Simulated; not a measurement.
# Exchange couplings of GdIn

GdIn in the cubic space group Pm3̄m; a = 3.830 Å. The couplings belong to the antiferromagnetic state, computed with LDA+U (a plane-wave cutoff of 420 eV and 10 × 10 × 5 k-points for the magnetic cell of 4 atoms), with U = 6 eV on Gd f; the moments are 7.27 μB on Gd, counted near the atoms alone. They come from small turns of the moments, whose directions were held while everything else could respond. J is defined by E = −Σ J(ij) e(i)·e(j), with unit vectors along the moments and each pair counted twice, so positive values favour parallel moments.

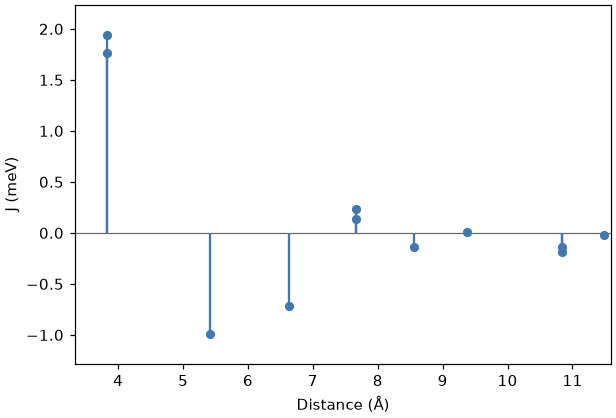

The strongest couplings join Gd–Gd pairs 3.83 Å apart (6 neighbours); they aren't all alike and run from 1.76 to 1.95 meV. The next strongest, −0.98 meV at 5.42 Å, favours antiparallel moments. No pair farther apart than 7.66 Å has more than a tenth of the largest coupling. Not all pairs are satisfied: 34 % of the summed |J| works against the order that the crystal takes in this run. As a check, the couplings were set against total energies of other collinear orders: the costliest of the three lies 27.8 meV a magnetic atom above this state in self-consistent runs, and 26.1 meV by the couplings. This is the order of the calculation; it isn't set against experiment here.

The larger couplings, nearest first:

| pair | distance (Å) | neighbours | J (meV) |
| --- | --- | --- | --- |
| Gd–Gd | 3.83 | 6 | 1.82 |
| Gd–Gd | 5.42 | 12 | −0.98 |
| Gd–Gd | 6.63 | 8 | −0.72 |
| Gd–Gd | 7.66 | 6 | 0.13 to 0.23 |
| Gd–Gd | 8.56 | 24 | −0.13 to −0.11 |
| Gd–Gd | 10.83 | 12 | −0.19 to −0.13 |

What the underlying runs cost (LDA+U, spin-polarised, GdIn, cutoff 420 eV), all on 4 threads of Arm Neoverse V2, shared host:

| run | atoms | k-mesh | wall time |
| --- | --- | --- | --- |
| SCF | 2 | 10×10×10 | 2.4 s |
| SCF | 4 | 5×10×10 | 3.6 s |
| SCF | 4 | 10×5×10 | 7.1 s |
| SCF, exchange couplings and bands, from a saved state | 4 | 10×10×5 | 6.6 min |

Each time is that of one step. Some steps read the files of earlier runs, which need not all be listed here.
